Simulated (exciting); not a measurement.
# Electron–core-hole interaction in the O K spectrum of CaTiO3 (perovskite at 1598 K)

How far do the exchange and direct terms reshape the O K edge of CaTiO3 (perovskite at 1598 K)?

Program: exciting sodium. Level of theory: X-ray absorption, core-level Bethe-Salpeter equation, exchange and statically screened direct term, Tamm-Dancoff, all-electron LAPW+lo LDA. Results are calculated unless marked as measured.

**1. Starting point**

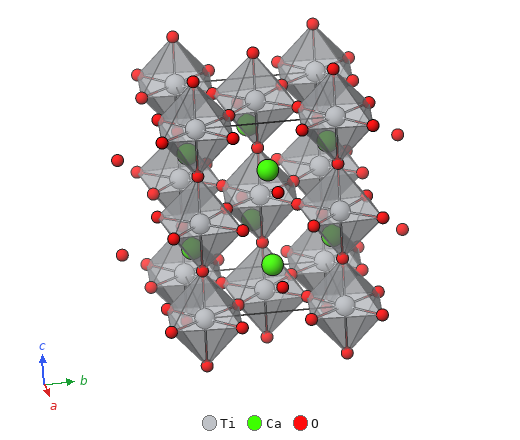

Start, viewed slightly off an axis; titanium light grey, calcium green, oxygen red. This picture shows the conventional cell, with its axes. Some periodic images of atoms are drawn too.

Structure file:

```cif
data_structure
_symmetry_space_group_name_H-M 'I4/mcm'
_symmetry_Int_Tables_number 140
_cell_length_a 5.4984
_cell_length_b 5.4984
_cell_length_c 7.7828
_cell_angle_alpha 90.000
_cell_angle_beta 90.000
_cell_angle_gamma 90.000
_cell_volume 235.29
loop_
_atom_site_label
_atom_site_type_symbol
_atom_site_symmetry_multiplicity
_atom_site_Wyckoff_symbol
_atom_site_fract_x
_atom_site_fract_y
_atom_site_fract_z
_atom_site_occupancy
Ti1 Ti 4 c 0.50000 0.50000 0.00000 1
Ca1 Ca 4 b 0.50000 0.00000 0.25000 1
O1 O 8 h 0.72840 0.77160 0.00000 1
O2 O 4 a 0.50000 0.50000 0.25000 1
```

Differences between curves are given as r.m.s. difference over r.m.s. height.

**2. The self-consistent potential**

The species files are the program's own, with muffin-tin radii set in the input.

Input file input.xml:

```
<input>
  <title>CaTiO3</title>
  <structure speciespath="." autormt="false" epslat="1.0e-5">
    <crystal>
      <basevect>-5.1952350609 5.1952350609 7.3536802400</basevect>
      <basevect>5.1952350609 -5.1952350609 7.3536802400</basevect>
      <basevect>5.1952350609 5.1952350609 -7.3536802400</basevect>
    </crystal>
    <species speciesfile="Ti.xml" rmt="2.068">
      <atom coord="0.5000000000 0.5000000000 0.0000000000"/>
      <atom coord="0.0000000000 0.0000000000 0.0000000000"/>
    </species>
    <species speciesfile="Ca.xml" rmt="2.274">
      <atom coord="0.2500000000 0.7500000000 0.5000000000"/>
      <atom coord="0.7500000000 0.2500000000 0.5000000000"/>
    </species>
    <species speciesfile="O.xml" rmt="1.499">
      <atom coord="0.7716000000 0.7284000000 0.5000000000"/>
      <atom coord="0.2716000000 0.7716000000 0.0432000000"/>
      <atom coord="0.2284000000 0.2716000000 0.5000000000"/>
      <atom coord="0.7284000000 0.2284000000 0.9568000000"/>
      <atom coord="0.7500000000 0.7500000000 0.0000000000"/>
      <atom coord="0.2500000000 0.2500000000 0.0000000000"/>
    </species>
  </structure>
  <groundstate do="fromscratch" xctype="LDA_PW" ngridk="3 3 4" rgkmax="6.5" gmaxvr="14" nempty="8" swidth="0.001" maxscl="100" epsengy="1e-5"/>
</input>
```

Started as:

```
> OMP_NUM_THREADS=1 mpirun -n 2 exciting
```

Numbers of over 12 decimals in the logs are rounded to 6 here.

Output:

```text
EXCITING SODIUM started
********************************************************************************
* Ground-state run starting from atomic densities                              *
********************************************************************************
+ Starting initialization                                                      +
[... lattice and species ...]
 Spin treatment                             :    spin-unpolarised
 Number of Bravais lattice symmetries       :      16
[...]
+ Self-consistent loop stopped                                                 +
 STATE.OUT is written
********************************************************************************
* Groundstate module stopped                                                   *
********************************************************************************
 Total time spent (seconds)                 :       803.01
- CAUTION! Warnings have been written in file WARNING.OUT !                    -
| EXCITING SODIUM stopped                                                      =
[key lines of the parts left out:]
Total energy                               :     -3511.16921880
Fermi energy                               :         0.22557525
```

It took 13 min on 2 MPI ranks of Intel Xeon at 2.50GHz (Skylake/Cascade Lake), shared host.

The warnings file holds hints only, no warning.

The mesh shows a gap of 1.85 eV. Core levels (Dirac, from the valence top):

| atom | level | energy (eV) |
| --- | --- | --- |
| Ti | 1s1/2 | -4848.7 |
| Ti | 2s1/2 | -529.5 |
| Ti | 2p1/2 | -441.8 |
| Ti | 2p3/2 | -436.0 |
| Ca | 1s1/2 | -3929.5 |
| Ca | 2s1/2 | -404.9 |
| Ca | 2p1/2 | -328.8 |
| Ca | 2p3/2 | -325.1 |
| O | 1s1/2 | -500.3 |

**3. A richer basis for the empty states**

Each species file gets more local orbitals, built from u and its energy derivative at 0.15 Ha and u at 0.9 Ha.

input.xml is that of step 2.

Input file SPECIES.xml, added lines:

```
<lo l="L">  <!-- L = 0, 1, 2 -->
  <wf matchingOrder="0" trialEnergy="0.1500" searchE="false"/>
  <wf matchingOrder="1" trialEnergy="0.1500" searchE="false"/>
  <wf matchingOrder="0" trialEnergy="0.9000" searchE="false"/>
</lo>
```

Started as:

```
> OMP_NUM_THREADS=1 mpirun -n 2 exciting
```

Output:

```text
EXCITING SODIUM started
********************************************************************************
* Ground-state run starting from atomic densities                              *
********************************************************************************
+ Starting initialization                                                      +
[... lattice and species ...]
 Spin treatment                             :    spin-unpolarised
 Number of Bravais lattice symmetries       :      16
[...]
+ Self-consistent loop stopped                                                 +
 STATE.OUT is written
********************************************************************************
* Groundstate module stopped                                                   *
********************************************************************************
 Total time spent (seconds)                 :       680.82
- CAUTION! Warnings have been written in file WARNING.OUT !                    -
| EXCITING SODIUM stopped                                                      =
[key lines of the parts left out:]
Total energy                               :     -3511.17244873
Fermi energy                               :         0.22598782
```

Run time: 11 min. Hardware: 2 MPI ranks.

Against the first ground state the total energy moves by -9 meV an atom and the gap by 0.00 eV.

**4. Screening, kernels and BSE for O atom 9**

The absorber has 2 Ti at 1.95 Å (linear, site symmetry 422).

Changes to input.xml since step 3:

```diff
@@ -25,3 +25,20 @@
   </structure>
-  <groundstate do="fromscratch" xctype="LDA_PW" ngridk="3 3 4" rgkmax="6.5" gmaxvr="14" nempty="8" swidth="0.001" maxscl="100" epsengy="1e-5"/>
+  <groundstate do="skip" xctype="LDA_PW" ngridk="3 3 4" rgkmax="6.5" gmaxvr="14" nempty="8" swidth="0.001" maxscl="100" epsengy="1e-5"/>
+  <xs xstype="BSE" ngridk="2 2 3" ngridq="2 2 3" vkloff="0.097 0.273 0.493" rgkmax="6.5" nempty="64" gqmax="3" lmaxapwwf="5" lmaxemat="2" broad="0.01654" tevout="true">
+    <energywindow intv="18.010 19.627" points="439"/>
+    <screening screentype="full" nempty="92"/>
+    <BSE xas="true" xasspecies="3" xasatom="5" xasedge="K" bsetype="singlet" nstlxas="1 60"/>
+    <qpointset>
+      <qpoint>0 0 0</qpoint>
+    </qpointset>
+    <plan>
+      <doonly task="xsgeneigvec"/>
+      <doonly task="writepmatxs"/>
+      <doonly task="scrgeneigvec"/>
+      <doonly task="scrwritepmat"/>
+      <doonly task="screen"/>
+      <doonly task="scrcoulint"/>
+      <doonly task="exccoulint"/>
+    </plan>
+  </xs>
 </input>
```

Input file input.xml for the last start (plan only):

```
  <plan>
    <doonly task="bse"/>
  </plan>
```

Started as:

```
> OMP_NUM_THREADS=1 mpirun -n 2 exciting
> OMP_NUM_THREADS=2 exciting
```

Output:

```text
| EXCITING SODIUM started for task xsgeneigvec ( 301)                          =
One-shot GS runs for BSE calculations
One-shot GS runs for k+qmt/2 grids
Info(xsgeneigvec): Generating eigenvectors for Q-point      1
Info(xsgeneigvec): Generation of eigenvectors finished
| EXCITING SODIUM started for task writepmatxs ( 320)                          =
Info(writepmatxs): Momentum matrix elements finished
| EXCITING SODIUM started for task scrgeneigvec ( 401)                         =
One-shot GS runs for BSE calculations
One-shot GS runs for k+qmt/2 grids
[...]
Info(setup_bse_block): Setting up RR part of hamiltonian
Info(setup_bse_block): Singlet spin state
Info(bse): Diagonalizing RR Hamiltonian (TDA)
Info(bse): Invoking Lapack routine ZHEEVR
      1440 eigen solutions found in the interval:
         i1=       1 i2=    1440
Info(bse): Writing excition energies and oscillator strengths to text file.
Info(makespectrum_dist): Making spectrum using formula for coupling with time reversed AR basis.
Info(makespectrum_dist): Using formalism for vanishing momentum transfer.
Info(writederived): Writing quantities derived from the macroscopic dielectric function.
Info(bselauncher): Spectrum finished for iqmt=  1
Info(bselauncher): All done for BSE type singlet
```

Run time: 34 min. Hardware: 2 MPI ranks.

Wall time by task: xsgeneigvec 46 s, writepmatxs 21 s, scrgeneigvec 37 s, scrwritepmat 21 s, screen 7.5 min, scrcoulint 8.2 min, exccoulint 16 min, bse 8.9 s.

The O K spectrum of O atom 9 (energy from the Kohn–Sham onset, core level to the lowest empty state found on the meshes used, 502.09 eV; the ground-state mesh sets it, and the shifted mesh has its lowest transition 0.19 eV above it; Im ε scaled to the maximum of the singlet run; cut below the end of the band set):

| E (eV) | isotropic | ε ⊥ c | ε ∥ c |
| --- | --- | --- | --- |
| -4.0 | 0.02 | 0.03 | 0.02 |
| -3.0 | 0.04 | 0.05 | 0.02 |
| -2.0 | 0.07 | 0.09 | 0.03 |
| -1.0 | 0.22 | 0.31 | 0.05 |
| 0.0 | 0.82 | 1.18 | 0.10 |
| 1.0 | 0.48 | 0.59 | 0.25 |
| 2.0 | 0.48 | 0.26 | 0.90 |
| 3.0 | 0.90 | 0.67 | 1.35 |
| 4.0 | 0.88 | 0.85 | 0.96 |
| 5.0 | 0.38 | 0.35 | 0.44 |
| 6.0 | 0.39 | 0.46 | 0.25 |
| 7.0 | 0.29 | 0.39 | 0.10 |
| 8.0 | 0.27 | 0.35 | 0.11 |
| 9.0 | 0.35 | 0.46 | 0.15 |
| 10.0 | 0.30 | 0.38 | 0.14 |
| 11.0 | 0.35 | 0.33 | 0.39 |
| 12.0 | 0.52 | 0.26 | 1.04 |
| 13.0 | 0.55 | 0.20 | 1.24 |
| 14.0 | 0.32 | 0.24 | 0.50 |
| 15.0 | 0.23 | 0.23 | 0.22 |
| 16.0 | 0.19 | 0.22 | 0.12 |
| 17.0 | 0.27 | 0.36 | 0.08 |
| 18.0 | 0.23 | 0.31 | 0.06 |
| 19.0 | 0.26 | 0.36 | 0.08 |
| 20.0 | 0.31 | 0.40 | 0.11 |
| 21.0 | 0.24 | 0.29 | 0.14 |
| 22.0 | 0.23 | 0.28 | 0.12 |
| 23.0 | 0.13 | 0.14 | 0.10 |

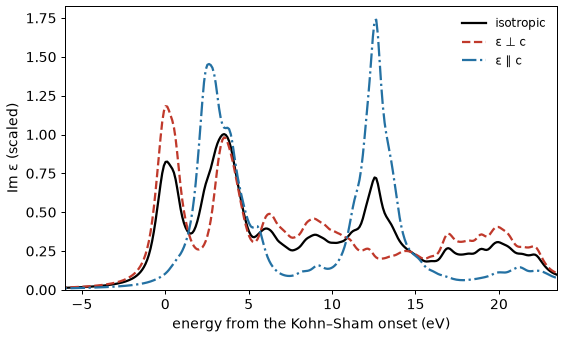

The O K edge of O atom 9.

Maxima (height): 0.1 eV (0.83), 3.5 eV (1.00), 6.0 eV (0.40), 8.9 eV (0.35), 12.5 eV (0.72), 17.0 eV (0.27) and 20.0 eV (0.31).

The Hamiltonian has 1440 rows. The lowest groups of eigenvalues and the brightest ones, on the scale above (the program counts from the shifted mesh's onset, 0.19 eV higher). Core spinors bring spin-forbidden partners, so dark means forbidden by spin or by symmetry, and the shifted mesh splits states that symmetry would keep together:

| energy (eV) | states within 10 meV | relative strength |
| --- | --- | --- |
| -0.550 | 2 | 0.18 |
| -0.386 | 2 | 0.032 |
| -0.331 | 2 | 0.0083 |
| -0.200 | 1 | dark |
| -0.181 | 1 | 0.64 |
| -0.170 | 2 | 0.013 |
| 0.081 | 1 | 0.67 |
| 0.548 | 2 | 0.26 |
| 2.397 | 1 | 0.49 |
| 2.755 | 2 | 0.25 |
| 2.978 | 2 | 0.26 |
| 12.610 | 1 | 1.00 |

**5. Screening, kernels and BSE for O atom 5**

The absorber has 2 Ti at 1.95 Å (bent, 170°, site symmetry m2m). The screening of the first site is kept.

Changes to input.xml since step 4:

```diff
@@ -27,5 +27,5 @@
   <xs xstype="BSE" ngridk="2 2 3" ngridq="2 2 3" vkloff="0.097 0.273 0.493" rgkmax="6.5" nempty="64" gqmax="3" lmaxapwwf="5" lmaxemat="2" broad="0.01654" tevout="true">
-    <energywindow intv="18.010 19.627" points="439"/>
+    <energywindow intv="18.009 19.626" points="439"/>
     <screening screentype="full" nempty="92"/>
-    <BSE xas="true" xasspecies="3" xasatom="5" xasedge="K" bsetype="singlet" nstlxas="1 60"/>
+    <BSE xas="true" xasspecies="3" xasatom="1" xasedge="K" bsetype="singlet" nstlxas="1 60"/>
     <qpointset>
@@ -34,7 +34,3 @@
     <plan>
-      <doonly task="xsgeneigvec"/>
       <doonly task="writepmatxs"/>
-      <doonly task="scrgeneigvec"/>
-      <doonly task="scrwritepmat"/>
-      <doonly task="screen"/>
       <doonly task="scrcoulint"/>
```

Input file input.xml for the last start (plan only):

```
  <plan>
    <doonly task="bse"/>
  </plan>
```

Output:

```text
| EXCITING SODIUM started for task writepmatxs ( 320)                          =
Info(writepmatxs): Momentum matrix elements finished
| EXCITING SODIUM started for task scrcoulint ( 440)                           =
Info(scrcoulintlauncher): Setting up screened Coulomb interaction matrix W.
Info(scrcoulintlauncher): Using momentum transfer vectors from list :   1 to  1
Info(scrcoulintlauncher): Calculating screened Coulomb interaction matrix W
Info(scrcoulintlauncher): Momentum transfer list index: iqmt=  1
[...]
Info(setup_bse_block): Setting up RR part of hamiltonian
Info(setup_bse_block): Singlet spin state
Info(bse): Diagonalizing RR Hamiltonian (TDA)
Info(bse): Invoking Lapack routine ZHEEVR
      1440 eigen solutions found in the interval:
         i1=       1 i2=    1440
Info(bse): Writing excition energies and oscillator strengths to text file.
Info(makespectrum_dist): Making spectrum using formula for coupling with time reversed AR basis.
Info(makespectrum_dist): Using formalism for vanishing momentum transfer.
Info(writederived): Writing quantities derived from the macroscopic dielectric function.
Info(bselauncher): Spectrum finished for iqmt=  1
Info(bselauncher): All done for BSE type singlet
```

Run time: 25 min. Hardware: 2 MPI ranks.

Wall time by task: writepmatxs 24 s, scrcoulint 8.6 min, exccoulint 16 min, bse 8.9 s.

The O K spectrum of O atom 5 (energy from the Kohn–Sham onset, core level to the lowest empty state found on the meshes used, 502.06 eV; the ground-state mesh sets it, and the shifted mesh has its lowest transition 0.19 eV above it; Im ε scaled to the maximum of the singlet run; cut below the end of the band set):

| E (eV) | isotropic | ε ⊥ c | ε ∥ c |
| --- | --- | --- | --- |
| -4.0 | 0.02 | 0.02 | 0.03 |
| -3.0 | 0.04 | 0.03 | 0.04 |
| -2.0 | 0.07 | 0.06 | 0.08 |
| -1.0 | 0.19 | 0.17 | 0.25 |
| 0.0 | 0.94 | 0.73 | 1.34 |
| 1.0 | 0.43 | 0.38 | 0.53 |
| 2.0 | 0.43 | 0.51 | 0.26 |
| 3.0 | 0.90 | 1.04 | 0.62 |
| 4.0 | 0.87 | 0.89 | 0.82 |
| 5.0 | 0.42 | 0.43 | 0.40 |
| 6.0 | 0.40 | 0.35 | 0.51 |
| 7.0 | 0.28 | 0.24 | 0.35 |
| 8.0 | 0.26 | 0.18 | 0.42 |
| 9.0 | 0.39 | 0.37 | 0.45 |
| 10.0 | 0.29 | 0.27 | 0.33 |
| 11.0 | 0.37 | 0.34 | 0.42 |
| 12.0 | 0.59 | 0.74 | 0.29 |
| 13.0 | 0.53 | 0.70 | 0.17 |
| 14.0 | 0.36 | 0.40 | 0.28 |
| 15.0 | 0.21 | 0.22 | 0.20 |
| 16.0 | 0.19 | 0.16 | 0.23 |
| 17.0 | 0.20 | 0.15 | 0.28 |
| 18.0 | 0.18 | 0.12 | 0.29 |
| 19.0 | 0.29 | 0.23 | 0.42 |
| 20.0 | 0.35 | 0.28 | 0.50 |
| 21.0 | 0.22 | 0.21 | 0.25 |
| 22.0 | 0.22 | 0.24 | 0.18 |
| 23.0 | 0.18 | 0.19 | 0.14 |

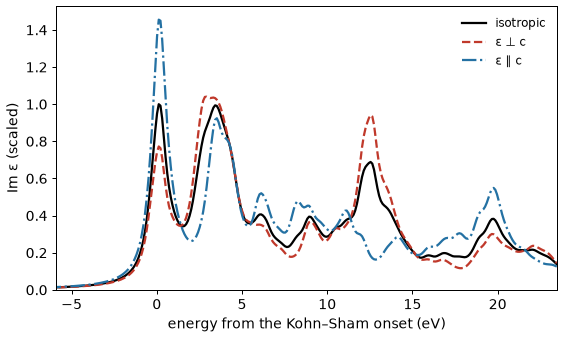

The O K edge of O atom 5.

Maxima (height): 0.1 eV (1.00), 3.4 eV (0.99), 6.1 eV (0.41), 8.9 eV (0.39), 12.5 eV (0.69), 16.9 eV (0.20) and 19.8 eV (0.38).

The Hamiltonian has 1440 rows. The lowest groups of eigenvalues and the brightest ones, on the scale above (the program counts from the shifted mesh's onset, 0.19 eV higher). Core spinors bring spin-forbidden partners, so dark means forbidden by spin or by symmetry, and the shifted mesh splits states that symmetry would keep together:

| energy (eV) | states within 10 meV | relative strength |
| --- | --- | --- |
| -0.422 | 2 | 0.031 |
| -0.387 | 2 | 0.06 |
| -0.323 | 2 | 0.015 |
| -0.256 | 2 | 0.0025 |
| -0.207 | 2 | 0.41 |
| -0.081 | 2 | 0.011 |
| -0.005 | 2 | 0.32 |
| 0.180 | 2 | 0.98 |
| 0.200 | 1 | 0.94 |
| 2.372 | 2 | 0.34 |
| 2.741 | 1 | 0.57 |
| 12.665 | 1 | 1.00 |

**6. Independent particles**

Changes to input.xml since step 5:

```diff
@@ -29,3 +29,3 @@
     <screening screentype="full" nempty="92"/>
-    <BSE xas="true" xasspecies="3" xasatom="1" xasedge="K" bsetype="singlet" nstlxas="1 60"/>
+    <BSE xas="true" xasspecies="3" xasatom="1" xasedge="K" bsetype="IP" nstlxas="1 60"/>
     <qpointset>
@@ -34,5 +34,3 @@
     <plan>
-      <doonly task="writepmatxs"/>
-      <doonly task="scrcoulint"/>
-      <doonly task="exccoulint"/>
+      <doonly task="bse"/>
     </plan>
```

Started as:

```
> OMP_NUM_THREADS=2 exciting
```

Output:

```text
| EXCITING SODIUM started for task bse ( 445)                                  =
Info(bselauncher): Init time:    2.590637
Info(bselauncher): Setting up and diagonalizing BSE Hamiltonian.
Info(bselauncher): Using momentum transfer vectors from list :   1 to  1
Info(bselauncher): Distributing qmt-points over   1 processes.
Info(bselauncher): BSE type: IP
Info(bselauncher): Momentum transfer list index: iqmt=  1
Info(bselauncher): Momentum transfer: vqmtl=   0.000   0.000   0.000
Info(bse): Inspecting occupations...
Info(setranges_modxs): Number of non-reduced k-points:       12
[...]
highest unoccupied state: 100
  Opening gap with a scissor of:      0.000/H      0.000/eV
Info(select_transitions): Number of participating transitions:    1440
Info(bse): Selecting transitions...
Info(bse):bsegap (eV):   502.249057
Info(bse): IP requested, nothing much to do
Info(bse): Writing excition energies and oscillator strengths to text file.
Info(makespectrum_dist): Making spectrum using formula for coupling with time reversed AR basis.
Info(makespectrum_dist): Using formalism for vanishing momentum transfer.
Info(writederived): Writing quantities derived from the macroscopic dielectric function.
Info(bselauncher): Spectrum finished for iqmt=  1
Info(bselauncher): All done for BSE type IP
```

The job ended after 4.5 s (2 threads).

Maxima (height): 1.7 eV (0.57), 5.1 eV (0.87), 6.3 eV (0.58), 14.7 eV (0.83) and 20.7 eV (0.47); 4 lower ones aren't listed. The spectrum differs from the singlet run by 64 % r.m.s. Moving the earlier curve by +1.7 eV leaves 27 %. The highest maximum lies at 5.1 eV (0.87), against 0.1 eV (1.00).

**7. Exchange alone**

Changes to input.xml since step 6:

```diff
@@ -29,3 +29,3 @@
     <screening screentype="full" nempty="92"/>
-    <BSE xas="true" xasspecies="3" xasatom="1" xasedge="K" bsetype="IP" nstlxas="1 60"/>
+    <BSE xas="true" xasspecies="3" xasatom="1" xasedge="K" bsetype="RPA" nstlxas="1 60"/>
     <qpointset>
```

Started as:

```
> OMP_NUM_THREADS=2 exciting
```

Output:

```text
| EXCITING SODIUM started for task bse ( 445)                                  =
Info(bselauncher): Init time:    2.566309
Info(bselauncher): Setting up and diagonalizing BSE Hamiltonian.
Info(bselauncher): Using momentum transfer vectors from list :   1 to  1
Info(bselauncher): Distributing qmt-points over   1 processes.
Info(bselauncher): BSE type: RPA
Info(bselauncher): Momentum transfer list index: iqmt=  1
Info(bselauncher): Momentum transfer: vqmtl=   0.000   0.000   0.000
Info(bse): Inspecting occupations...
Info(setranges_modxs): Number of non-reduced k-points:       12
[...]
Info(setup_bse_block): Setting up RR part of hamiltonian
Info(setup_bse_block): Using RPA approximation
Info(bse): Diagonalizing RR Hamiltonian (TDA)
Info(bse): Invoking Lapack routine ZHEEVR
      1440 eigen solutions found in the interval:
         i1=       1 i2=    1440
Info(bse): Writing excition energies and oscillator strengths to text file.
Info(makespectrum_dist): Making spectrum using formula for coupling with time reversed AR basis.
Info(makespectrum_dist): Using formalism for vanishing momentum transfer.
Info(writederived): Writing quantities derived from the macroscopic dielectric function.
Info(bselauncher): Spectrum finished for iqmt=  1
Info(bselauncher): All done for BSE type RPA
```

Elapsed: 10 s, on 2 threads.

Maxima (height): 1.8 eV (0.55), 5.2 eV (0.86), 6.3 eV (0.59), 14.7 eV (0.84) and 20.7 eV (0.48); 4 lower ones aren't listed. Against the independent-particle run the r.m.s. difference is 3 %.

(Continued in part 2 of 2.)

[Banner, clock and machine lines of the logs are left out without a mark of their own.]

[Logs are printed without paths, hosts, clocks, repeated set-up lines and the standing remarks that a program may print on its own settings, such as how far it seeks lower states.]

[Hosts, paths, dates, database ids (printed as entryN), source tags and the programs' standing remarks are cut or masked in the printed files.]
